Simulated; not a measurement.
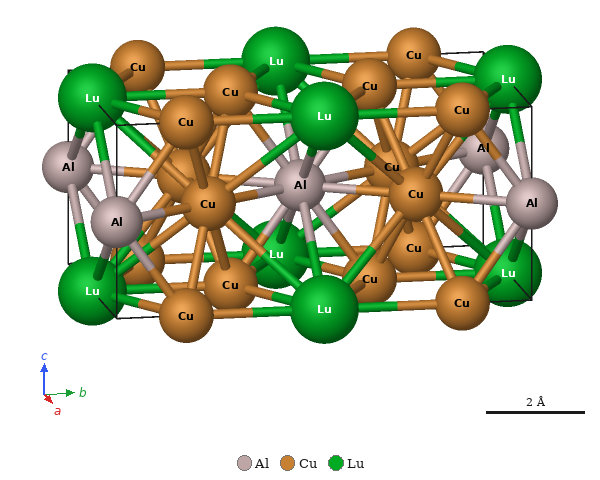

*The starting structure (ball-and-stick view of the cell 2 times as large as that of the calculation, set on its symmetry axes, seen slightly off an axis).*

# LuAlCu4: geometry relaxation (part 1 of 2)

LuAlCu4 (Cmmm, 6 atoms in the cell), computed with DFT, PBEsol, plane waves, PAW, no spin polarisation.

The structure derives from a Materials Project entry.

**The input**
```yaml
crystal:
  lattice:
    - [2.5613167991, -4.3417730417, 0.0]
    - [2.5613167991, 4.3417730417, 0.0]
    - [0.0, 0.0, 4.0684848766]
  atoms:
    - { symbol: Al, position: [0.0, 0.0, 0.5] }
    - { symbol: Cu, position: [0.1675753402, 0.8324246598, 0.0] }
    - { symbol: Cu, position: [0.8324246598, 0.1675753402, 0.0] }
    - { symbol: Cu, position: [0.0, 0.5, 0.5] }
    - { symbol: Cu, position: [0.5, 0.0, 0.5] }
    - { symbol: Lu, position: [0.5, 0.5, 0.0] }
basis:
  ecutwfc: 420
kpoints:
  mp_grid: { grid: [8, 8, 8] }
hamiltonian:
  xc: pbesol
scf:
  occupations: { method: gaussian, width: 0.05 }
  n_extra_bands: 4
output:
  forces: true
  eigenvalues: true
  stress: true
relax:
  adjacent_minimum: "off"
  f_tol: 0.01
  max_steps: 50
  cell: { stress_tol: 0.1 }
```

Machine: 8 threads of Arm Neoverse V1, 24 GiB of memory available, shared host.

Launch command:
```bash
dft run input.yaml --threads 8 --pin off --max-ram 14336MiB --backend cpu --events-out ev --progress --plain --runs-dir out
```

**The program's output**
```
scf.n_extra_bands = 4 over 52 filled bands (N_el = 104.0): the run solves 56 bands
Engine: dft, aarch64-unknown-linux-gnu
Pseudopotentials: kind: paw
Pseudopotential: Al, paw, valence charge 3, recommended cutoff 420 eV (normal), Al.paw
Pseudopotential: Cu, paw, valence charge 19, recommended cutoff 420 eV (normal), Cu.paw
Pseudopotential: Lu, paw, valence charge 25, recommended cutoff 420 eV (normal), Lu.paw
Functional definition: PBEsol
  exchange = pbesol_x
  correlation = pbesol_c
Crystal: 6 atoms, lattice volume = 90.488 Å³
Basis set: ecut = 420 eV, 1751 PW (Γ), exchange–correlation on 72×72×60 points (8 copies of the dense FFT grid, shifted against one another)
Bands: 56, of which v1, the nominal top of the filled ones, is band 52 counted from 1 (51 counted from 0)
Symmetry: 8 space group operations
Space group: Cmmm (ITA 65), of the structure as read, at distance tolerance 4.5e-5 Å
k-points: 105 of 512
Non-local potential: Al, projectors of the file, l = 0: 2, l = 1: 2, l = 2: 1
Non-local potential: Cu, projectors of the file, l = 0: 3, l = 1: 2, l = 2: 3, l = 3: 1
Non-local potential: Lu, projectors of the file, l = 0: 3, l = 1: 2, l = 2: 2, l = 3: 3
PAW form: soft (Blöchl's): semilocal exchange-correlation on the pseudo side does not see the compensation charge
PAW frozen core: Al, regenerated for the run's functional, and the local potential with it (the file was generated under x = pbe(κ = 0.804, μ = 0.2195149727645171), c = pbe(β = 0.06672455060314922))
PAW frozen core: Cu, regenerated for the run's functional, and the local potential with it (the file was generated under x = pbe(κ = 0.804, μ = 0.2195149727645171), c = pbe(β = 0.06672455060314922))
PAW frozen core: Lu, regenerated for the run's functional, and the local potential with it (the file was generated under x = pbe(κ = 0.804, μ = 0.2195149727645171), c = pbe(β = 0.06672455060314922))
PAW one-centre angular grid: Al, 110 points (default); XC on 64 Gauss nodes
PAW one-centre angular grid: Cu, 590 points (default); XC on 64 Gauss nodes
PAW one-centre angular grid: Lu, 590 points (default); XC on 64 Gauss nodes
Initial density: superposition of atomic densities (neutral atoms: chi_scale 0, normalization atom), corrected by the library's trained network
Initial wavefunctions: pseudopotential atomic-orbital guess
Functional: x = pbesol(κ = 0.804, μ = 0.12345679012345678), c = pbesol(β = 0.046)
SCF iter   1: F=—  HF=-41492.870444 eV  |F-HF|=—  |Δ(HF+E_count)|=         —  Δρ=1.38e-2  dr2=1.02e-1  ethr=1.77e-3  ⟨swp⟩=5.0  Hψ=26903  notcnv=0
preconditioner: auto → Kerker (q_TF=auto, 2.792 Å⁻¹)  [metal: Δε(μ)=0.001 eV  Ē_g=7.401 eV  σ=0.050 eV  W_gap=0.01  n_scr=26 (ndim 8)  ℏωp=32.7 eV  f_vac=0.000  D(μ)=3.74/eV (n_scr^D=26)]
SCF iter   2: F=—  HF=-41492.851680 eV  |F-HF|=—  |Δ(HF+E_count)|=   1.88e-2  Δρ=1.99e-3  dr2=3.40e-3  ethr=9.79e-5  ⟨swp⟩=2.6  Hψ=13148  notcnv=0  defer=15
SCF iter   3: F=—  HF=-41492.849819 eV  |F-HF|=—  |Δ(HF+E_count)|=   1.86e-3  Δρ=1.64e-3  dr2=2.77e-3  ethr=3.27e-6  ⟨swp⟩=3.3  Hψ=15044  notcnv=0  defer=15
SCF iter   4: F=—  HF=-41492.849419 eV  |F-HF|=—  |Δ(HF+E_count)|=   4.00e-4  Δρ=6.44e-4  dr2=5.95e-4  ethr=2.66e-6  ⟨swp⟩=2.1  Hψ=9356  notcnv=0  defer=15
SCF iter   5: F=—  HF=-41492.849130 eV  |F-HF|=—  |Δ(HF+E_count)|=   2.89e-4  Δρ=3.52e-4  dr2=1.79e-4  ethr=5.72e-7  ⟨swp⟩=2.6  Hψ=10820  notcnv=0  defer=15
SCF iter   6: F=—  HF=-41492.849095 eV  |F-HF|=—  |Δ(HF+E_count)|=   3.53e-5  Δρ=1.48e-4  dr2=2.36e-5  ethr=1.72e-7  ⟨swp⟩=2.0  Hψ=10524  notcnv=0  defer=15
SCF iter   7: F=—  HF=-41492.849108 eV  |F-HF|=—  |Δ(HF+E_count)|=   1.33e-5  Δρ=9.40e-5  dr2=4.58e-6  ethr=2.27e-8  ⟨swp⟩=2.0  Hψ=10648  notcnv=0  defer=15
SCF iter   8: F=—  HF=-41492.849108 eV  |F-HF|=—  |Δ(HF+E_count)|=   6.08e-7  Δρ=2.75e-5  dr2=6.50e-7  ethr=4.40e-9  ⟨swp⟩=2.0  Hψ=11141  notcnv=0  defer=15
SCF iter   9: F=-41492.849108 eV  HF=-41492.849108 eV  |F-HF|=2.92e-8  |Δ(HF+E_count)|=   7.60e-8  Δρ=5.99e-6  dr2=5.09e-8  ethr=9.62e-11  ⟨swp⟩=6.4  Hψ=37991  notcnv=0
SCF 1 converged in 9 iterations: F = -41492.849108 eV  dr2 = 5.09e-8
  greatest PAW one-centre occupation: 1.000 electrons in one spin orbital (limit 2), on the Cu atom at site 4 (counted from 0), in its partial waves of l = 0
relax step   1: F+E_penalty+E_count = -41492.84910769 eV  Δ(F+E_penalty+E_count) = +0.000e0 eV  max|allowed force component| = 1.443e-2 eV/Å  Δτ_max = 0.0000 Å  P = -4.781 GPa  Ω = 90.488 Å³  (9 SCF iters, dr2 threshold 1.00e-7 eV, accepted)
Crystal: 6 atoms, lattice volume = 87.289 Å³
Basis set: ecut = 420 eV, 1683 PW (Γ), exchange–correlation on 72×72×60 points (8 copies of the dense FFT grid, shifted against one another)
Initial density: handed on by an earlier stage of this run
Initial wavefunctions: those handed on with the density
iter 1 solved again at ethr=2.82e-4 eV; its pass at ethr=3.10e-3 eV (dr2=2.93e-1 eV) is discarded
SCF iter   1: F=—  HF=-41492.971217 eV  |F-HF|=—  |Δ(HF+E_count)|=         —  Δρ=1.98e-2  dr2=2.94e-1  ethr=2.82e-4  ⟨swp⟩=2.0  Hψ=39791  notcnv=0
preconditioner: auto → Kerker (q_TF=auto, 2.809 Å⁻¹)  [metal: Δε(μ)=0.009 eV  Ē_g=7.466 eV  σ=0.050 eV  W_gap=0.10  n_scr=26 (ndim 8)  ℏωp=33.3 eV  f_vac=0.000  D(μ)=3.69/eV (n_scr^D=26)]
SCF iter   2: F=—  HF=-41492.932641 eV  |F-HF|=—  |Δ(HF+E_count)|=   3.86e-2  Δρ=3.20e-3  dr2=2.02e-2  ethr=2.82e-4  ⟨swp⟩=2.0  Hψ=8716  notcnv=0
SCF iter   3: F=—  HF=-41492.926626 eV  |F-HF|=—  |Δ(HF+E_count)|=   6.01e-3  Δρ=2.71e-3  dr2=1.31e-2  ethr=1.94e-5  ⟨swp⟩=2.0  Hψ=11126  notcnv=0  defer=14
SCF iter   4: F=—  HF=-41492.924517 eV  |F-HF|=—  |Δ(HF+E_count)|=   2.11e-3  Δρ=7.99e-4  dr2=9.67e-4  ethr=1.26e-5  ⟨swp⟩=2.1  Hψ=9467  notcnv=0  defer=14
SCF iter   5: F=—  HF=-41492.924739 eV  |F-HF|=—  |Δ(HF+E_count)|=   2.22e-4  Δρ=5.75e-4  dr2=2.44e-4  ethr=9.30e-7  ⟨swp⟩=2.6  Hψ=12879  notcnv=0  defer=14
SCF iter   6: F=—  HF=-41492.924532 eV  |F-HF|=—  |Δ(HF+E_count)|=   2.07e-4  Δρ=2.70e-4  dr2=4.72e-5  ethr=2.35e-7  ⟨swp⟩=3.0  Hψ=11624  notcnv=0  defer=14
SCF iter   7: F=—  HF=-41492.924553 eV  |F-HF|=—  |Δ(HF+E_count)|=   2.11e-5  Δρ=2.47e-4  dr2=2.66e-5  ethr=4.54e-8  ⟨swp⟩=3.1  Hψ=14175  notcnv=0  defer=14
SCF iter   8: F=—  HF=-41492.924550 eV  |F-HF|=—  |Δ(HF+E_count)|=   2.67e-6  Δρ=1.04e-4  dr2=4.62e-6  ethr=2.56e-8  ⟨swp⟩=2.1  Hψ=9932  notcnv=0  defer=14
SCF iter   9: F=-41492.924549 eV  HF=-41492.924549 eV  |F-HF|=1.09e-8  |Δ(HF+E_count)|=   9.04e-7  Δρ=1.71e-5  dr2=1.45e-7  ethr=5.77e-10  ⟨swp⟩=8.0  Hψ=42205  notcnv=0
SCF 2 converged in 9 iterations: F = -41492.924549 eV  dr2 = 1.45e-7
relax step   2: F+E_penalty+E_count = -41492.92454907 eV  Δ(F+E_penalty+E_count) = -7.544e-2 eV  max|allowed force component| = 2.665e-2 eV/Å  Δτ_max = 0.0009 Å  P = -0.925 GPa  Ω = 87.289 Å³  energy of the carried Pulay correction = +1.491e-3 eV  (9 SCF iters, dr2 threshold 6.00e-7 eV, accepted)
Crystal: 6 atoms, lattice volume = 86.347 Å³
Basis set: ecut = 420 eV, 1675 PW (Γ), exchange–correlation on 72×72×60 points (8 copies of the dense FFT grid, shifted against one another)
iter 1 solved again at ethr=2.52e-5 eV; its pass at ethr=3.10e-3 eV (dr2=2.62e-2 eV) is discarded
SCF iter   1: F=—  HF=-41492.934651 eV  |F-HF|=—  |Δ(HF+E_count)|=         —  Δρ=5.93e-3  dr2=2.62e-2  ethr=2.52e-5  ⟨swp⟩=2.2  Hψ=36243  notcnv=0
preconditioner: auto → Kerker (q_TF=auto, 2.814 Å⁻¹)  [metal: Δε(μ)=0.018 eV  Ē_g=7.553 eV  σ=0.050 eV  W_gap=0.20  n_scr=26 (ndim 8)  ℏωp=33.4 eV  f_vac=0.000  D(μ)=3.20/eV (n_scr^D=26)]
SCF iter   2: F=—  HF=-41492.931092 eV  |F-HF|=—  |Δ(HF+E_count)|=   3.56e-3  Δρ=1.05e-3  dr2=1.94e-3  ethr=2.51e-5  ⟨swp⟩=2.0  Hψ=8861  notcnv=0
SCF iter   3: F=—  HF=-41492.930490 eV  |F-HF|=—  |Δ(HF+E_count)|=   6.02e-4  Δρ=8.69e-4  dr2=1.32e-3  ethr=1.86e-6  ⟨swp⟩=2.0  Hψ=10045  notcnv=0
SCF iter   4: F=—  HF=-41492.930268 eV  |F-HF|=—  |Δ(HF+E_count)|=   2.22e-4  Δρ=2.85e-4  dr2=1.08e-4  ethr=1.27e-6  ⟨swp⟩=2.0  Hψ=10611  notcnv=0
SCF iter   5: F=—  HF=-41492.930298 eV  |F-HF|=—  |Δ(HF+E_count)|=   3.03e-5  Δρ=2.21e-4  dr2=2.66e-5  ethr=1.04e-7  ⟨swp⟩=3.1  Hψ=14603  notcnv=0
SCF iter   6: F=—  HF=-41492.930282 eV  |F-HF|=—  |Δ(HF+E_count)|=   1.64e-5  Δρ=4.99e-5  dr2=4.43e-6  ethr=2.55e-8  ⟨swp⟩=3.1  Hψ=12019  notcnv=0
SCF iter   7: F=—  HF=-41492.930280 eV  |F-HF|=—  |Δ(HF+E_count)|=   1.13e-6  Δρ=5.25e-5  dr2=1.33e-6  ethr=4.25e-9  ⟨swp⟩=3.1  Hψ=14087  notcnv=0
SCF iter   8: F=-41492.930280 eV  HF=-41492.930281 eV  |F-HF|=2.06e-7  |Δ(HF+E_count)|=   4.18e-8  Δρ=2.29e-5  dr2=2.24e-7  ethr=5.77e-10  ⟨swp⟩=9.3  Hψ=38220  notcnv=0
SCF 3 converged in 8 iterations: F = -41492.930280 eV  dr2 = 2.24e-7
relax step   3: F+E_penalty+E_count = -41492.93028032 eV  Δ(F+E_penalty+E_count) = -5.731e-3 eV  max|allowed force component| = 1.854e-2 eV/Å  Δτ_max = 0.0027 Å  P = +0.341 GPa  Ω = 86.347 Å³  energy of the carried Pulay correction = +1.940e-3 eV  (8 SCF iters, dr2 threshold 6.00e-7 eV, accepted)
Crystal: 6 atoms, lattice volume = 86.429 Å³
iter 1 solved again at ethr=6.63e-7 eV; its pass at ethr=3.10e-3 eV (dr2=6.89e-4 eV) is discarded
SCF iter   1: F=—  HF=-41492.930680 eV  |F-HF|=—  |Δ(HF+E_count)|=         —  Δρ=1.21e-3  dr2=6.99e-4  ethr=6.63e-7  ⟨swp⟩=2.9  Hψ=29993  notcnv=0
preconditioner: auto → Kerker (q_TF=auto, 2.814 Å⁻¹)  [metal: Δε(μ)=0.021 eV  Ē_g=7.574 eV  σ=0.050 eV  W_gap=0.23  n_scr=26 (ndim 8)  ℏωp=33.4 eV  f_vac=0.000  D(μ)=3.10/eV (n_scr^D=22)]
SCF iter   2: F=—  HF=-41492.930499 eV  |F-HF|=—  |Δ(HF+E_count)|=   1.81e-4  Δρ=7.51e-4  dr2=2.31e-4  ethr=6.63e-7  ⟨swp⟩=2.0  Hψ=8855  notcnv=0
SCF iter   3: F=—  HF=-41492.930464 eV  |F-HF|=—  |Δ(HF+E_count)|=   3.54e-5  Δρ=6.11e-4  dr2=2.16e-4  ethr=2.22e-7  ⟨swp⟩=2.5  Hψ=12103  notcnv=0
SCF iter   4: F=—  HF=-41492.930408 eV  |F-HF|=—  |Δ(HF+E_count)|=   5.55e-5  Δρ=1.39e-4  dr2=1.06e-5  ethr=2.07e-7  ⟨swp⟩=2.7  Hψ=12887  notcnv=0
SCF iter   5: F=—  HF=-41492.930410 eV  |F-HF|=—  |Δ(HF+E_count)|=   1.82e-6  Δρ=1.55e-4  dr2=1.26e-5  ethr=1.02e-8  ⟨swp⟩=2.8  Hψ=13757  notcnv=0
SCF iter   6: F=—  HF=-41492.930408 eV  |F-HF|=—  |Δ(HF+E_count)|=   2.27e-6  Δρ=3.21e-5  dr2=6.32e-7  ethr=1.02e-8  ⟨swp⟩=2.2  Hψ=10167  notcnv=0
SCF iter   7: F=-41492.930407 eV  HF=-41492.930408 eV  |F-HF|=3.18e-7  |Δ(HF+E_count)|=   7.11e-8  Δρ=1.20e-5  dr2=1.19e-7  ethr=3.69e-10  ⟨swp⟩=9.0  Hψ=38808  notcnv=0
SCF 4 converged in 7 iterations: F = -41492.930407 eV  dr2 = 1.19e-7
relax step   4: F+E_penalty+E_count = -41492.93040726 eV  Δ(F+E_penalty+E_count) = -1.269e-4 eV  max|allowed force component| = 1.714e-2 eV/Å  Δτ_max = 0.0064 Å  P = +0.225 GPa  Ω = 86.429 Å³  energy of the carried Pulay correction = +1.900e-3 eV  (7 SCF iters, dr2 threshold 3.84e-7 eV, accepted)
Crystal: 6 atoms, lattice volume = 86.574 Å³
iter 1 solved again at ethr=6.19e-7 eV; its pass at ethr=3.10e-3 eV (dr2=6.44e-4 eV) is discarded
SCF iter   1: F=—  HF=-41492.930616 eV  |F-HF|=—  |Δ(HF+E_count)|=         —  Δρ=1.00e-3  dr2=6.60e-4  ethr=6.19e-7  ⟨swp⟩=2.2  Hψ=29477  notcnv=0
preconditioner: auto → Kerker (q_TF=auto, 2.813 Å⁻¹)  [metal: Δε(μ)=0.020 eV  Ē_g=7.571 eV  σ=0.050 eV  W_gap=0.22  n_scr=26 (ndim 8)  ℏωp=33.4 eV  f_vac=0.000  D(μ)=3.09/eV (n_scr^D=22)]
SCF iter   2: F=—  HF=-41492.930563 eV  |F-HF|=—  |Δ(HF+E_count)|=   5.34e-5  Δρ=6.86e-4  dr2=1.79e-4  ethr=6.19e-7  ⟨swp⟩=2.0  Hψ=9097  notcnv=0
SCF iter   3: F=—  HF=-41492.930505 eV  |F-HF|=—  |Δ(HF+E_count)|=   5.71e-5  Δρ=3.07e-4  dr2=7.29e-5  ethr=1.73e-7  ⟨swp⟩=2.5  Hψ=12055  notcnv=0
SCF iter   4: F=—  HF=-41492.930497 eV  |F-HF|=—  |Δ(HF+E_count)|=   8.30e-6  Δρ=1.09e-4  dr2=5.46e-6  ethr=7.01e-8  ⟨swp⟩=2.7  Hψ=12557  notcnv=0
SCF iter   5: F=—  HF=-41492.930500 eV  |F-HF|=—  |Δ(HF+E_count)|=   3.25e-6  Δρ=1.65e-4  dr2=1.52e-5  ethr=5.25e-9  ⟨swp⟩=3.0  Hψ=15074  notcnv=0
SCF iter   6: F=—  HF=-41492.930497 eV  |F-HF|=—  |Δ(HF+E_count)|=   3.13e-6  Δρ=4.02e-5  dr2=8.36e-7  ethr=5.25e-9  ⟨swp⟩=2.4  Hψ=12139  notcnv=0
SCF iter   7: F=—  HF=-41492.930497 eV  |F-HF|=—  |Δ(HF+E_count)|=   2.34e-7  Δρ=2.97e-5  dr2=4.07e-7  ethr=8.04e-10  ⟨swp⟩=3.0  Hψ=12590  notcnv=0
SCF iter   8: F=-41492.930497 eV  HF=-41492.930497 eV  |F-HF|=1.65e-8  |Δ(HF+E_count)|=   8.51e-8  Δρ=5.23e-6  dr2=2.37e-8  ethr=1.65e-10  ⟨swp⟩=6.2  Hψ=38774  notcnv=0
SCF 5 converged in 8 iterations: F = -41492.930497 eV  dr2 = 2.37e-8
  greatest PAW one-centre occupation: 1.000 electrons in one spin orbital (limit 2), on the Cu atom at site 3 (counted from 0), in its partial waves of l = 0
relax step   5: F+E_penalty+E_count = -41492.93049696 eV  Δ(F+E_penalty+E_count) = -8.971e-5 eV  max|allowed force component| = 1.267e-4 eV/Å  Δτ_max = 0.0029 Å  P = +0.015 GPa  Ω = 86.574 Å³  energy of the carried Pulay correction = +1.831e-3 eV  (8 SCF iters, dr2 threshold 1.71e-7 eV, accepted)
Initial wavefunctions: pseudopotential atomic-orbital guess (no wavefunctions were taken with the density)
iter 1 solved again at ethr=1.09e-8 eV; its pass at ethr=3.10e-3 eV (dr2=1.13e-5 eV) is discarded
SCF iter   1: F=—  HF=-41492.928649 eV  |F-HF|=—  |Δ(HF+E_count)|=         —  Δρ=1.11e-4  dr2=9.53e-7  ethr=1.09e-8  ⟨swp⟩=5.1  Hψ=53497  notcnv=0
preconditioner: auto → Kerker (q_TF=auto, 2.813 Å⁻¹)  [metal: Δε(μ)=0.021 eV  Ē_g=7.567 eV  σ=0.050 eV  W_gap=0.23  n_scr=26 (ndim 8)  ℏωp=33.4 eV  f_vac=0.000  D(μ)=3.11/eV (n_scr^D=26)]
SCF iter   2: F=—  HF=-41492.928668 eV  |F-HF|=—  |Δ(HF+E_count)|=   1.95e-5  Δρ=1.18e-4  dr2=7.14e-6  ethr=9.17e-10  ⟨swp⟩=3.0  Hψ=15015  notcnv=0
SCF iter   3: F=—  HF=-41492.928668 eV  |F-HF|=—  |Δ(HF+E_count)|=   6.25e-7  Δρ=4.47e-5  dr2=2.17e-7  ethr=9.17e-10  ⟨swp⟩=2.7  Hψ=12078  notcnv=0
SCF iter   4: F=—  HF=-41492.928667 eV  |F-HF|=—  |Δ(HF+E_count)|=   2.43e-7  Δρ=2.15e-5  dr2=1.26e-7  ethr=2.09e-10  ⟨swp⟩=3.0  Hψ=14014  notcnv=0
SCF iter   5: F=—  HF=-41492.928667 eV  |F-HF|=—  |Δ(HF+E_count)|=   1.20e-7  Δρ=7.24e-6  dr2=9.88e-9  ethr=1.21e-10  ⟨swp⟩=2.7  Hψ=10414  notcnv=0
SCF iter   6: F=—  HF=-41492.928667 eV  |F-HF|=—  |Δ(HF+E_count)|=   2.34e-8  Δρ=8.85e-6  dr2=3.44e-8  ethr=9.50e-12  ⟨swp⟩=3.0  Hψ=15340  notcnv=0
SCF iter   7: F=—  HF=-41492.928667 eV  |F-HF|=—  |Δ(HF+E_count)|=   1.80e-9  Δρ=2.89e-6  dr2=1.94e-9  ethr=9.50e-12  ⟨swp⟩=2.2  Hψ=11470  notcnv=0
SCF iter   8: F=-41492.928667 eV  HF=-41492.928667 eV  |F-HF|=1.31e-10  |Δ(HF+E_count)|=  8.73e-11  Δρ=5.08e-7  dr2=9.14e-11  ethr=1.00e-12  ⟨swp⟩=4.6  Hψ=34167  notcnv=0
SCF 6 converged in 8 iterations: F = -41492.928667 eV  dr2 = 9.14e-11
relax step   6: F+E_penalty+E_count = -41492.92866717 eV  Δ(F+E_penalty+E_count) = +1.830e-3 eV  max|allowed force component| = 2.091e-4 eV/Å  Δτ_max = 0.0000 Å  P = +0.020 GPa  Ω = 86.574 Å³  stress off target by 4.59e-2 GPa  SCF on the basis re-selected at this cell (its energy is not comparable with the rows above)  (8 SCF iters)
```

The run behind this (6 atoms in its input) took 42 s on 8 threads of Arm Neoverse V1. The machine was shared with other jobs. The program was a development build.
